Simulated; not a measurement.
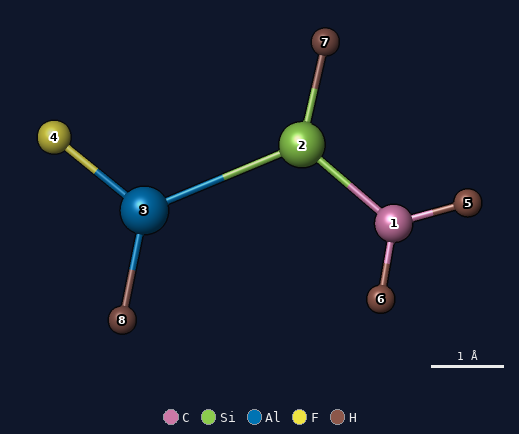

Figure 1. The structure (ball-and-stick view, seen on its broad side; atoms are numbered from 1 in the order of the input). Sticks mark near contacts. Bond lengths as drawn: Al–F 1.65 Å, Al–H 1.58 Å, Al–Si 2.41 Å, C–H 1.09 Å, C–Si 1.72 Å and H–Si 1.49 Å.

# Run report: CH$_{4}$AlFSi, single-point calculation

The run: single-point calculation of CH$_{4}$AlFSi. Method and program: RKS PBE-D4/def2-TZVPP.

The geometry comes from this level: PBE0-D4/def2-TZVP.

## Input file
```yaml
crystal:
  periodic: [false, false, false]
  atoms:
    - {symbol: C, position_ang: [-0.127126, 1.728975, -0.145396]}
    - {symbol: Si, position_ang: [-0.182436, 0.278918, 0.773866]}
    - {symbol: Al, position_ang: [0.243641, -1.778037, -0.404543]}
    - {symbol: F, position_ang: [0.196703, -3.195093, 0.441648]}
    - {symbol: H, position_ang: [-0.300855, 2.718045, 0.266023]}
    - {symbol: H, position_ang: [0.090999, 1.712582, -1.208533]}
    - {symbol: H, position_ang: [-0.487348, 0.382973, 2.224203]}
    - {symbol: H, position_ang: [0.566425, -1.848361, -1.947269]}
basis:
  gaussian: {orbitals: def2-TZVPP}
hamiltonian: {xc: pbe, dispersion: d4}
```

Hardware: 2 threads of AMD EPYC, 23 GiB of memory available, shared host.

Launched with:
```bash
dft run in.yaml --threads 2 --pin off --events-out ev --progress --plain --max-ram 4352MiB
```

## What the program printed
```
Functional definition: PBE
  name "PBE"
  cite "Perdew, Burke & Ernzerhof, Phys. Rev. Lett. 77, 3865 (1996) doi:10.1103/PhysRevLett.77.3865"
  parent pbe
  parameter kappa = 0.804
  parameter beta = 0.06672455060314922
  exchange = pbe_x(kappa = kappa, mu = beta*pi^2/3)
  correlation = pbe_c(beta = beta)
1129 factors; their error is unknown
mean field evaluation 1: about -18267.7293 eV, gradient 8.4e1 eV
mean field evaluation 2: about -18195.4243 eV, gradient 1.6e2 eV
mean field evaluation 4: about -18284.0770 eV, gradient 1.1e1 eV
mean field evaluation 8: about -18284.3526 eV, gradient 1.1e-1 eV
mean field evaluation 16: about -18284.3287 eV, gradient 1.4e-4 eV
mean field -18284.32867813 eV, -671.9366853582 hartree, gradient 2.1e-5 eV, S^2 0.000000; 0 other end points of the search recorded, 0 dependent functions left out
reference -18284.32872431 eV, -671.9366870552 hartree; 23, 23 occupied and 179, 179 virtual orbitals, 1129 factors
Total energy: -18284.48634003 eV, -671.9424793263 hartree
```

## Results in brief

| quantity | value |
| --- | --- |
| outcome | converged |
| total energy | −18284.4863 eV |
| mean-field energy | −18284.3287 eV |
| dispersion energy | −0.1576 eV |
| SCF solution under orbital rotations | stable |
| wall time | 1.9 s (CPU time 3.4 s) |
| peak memory | 0.23 GiB |
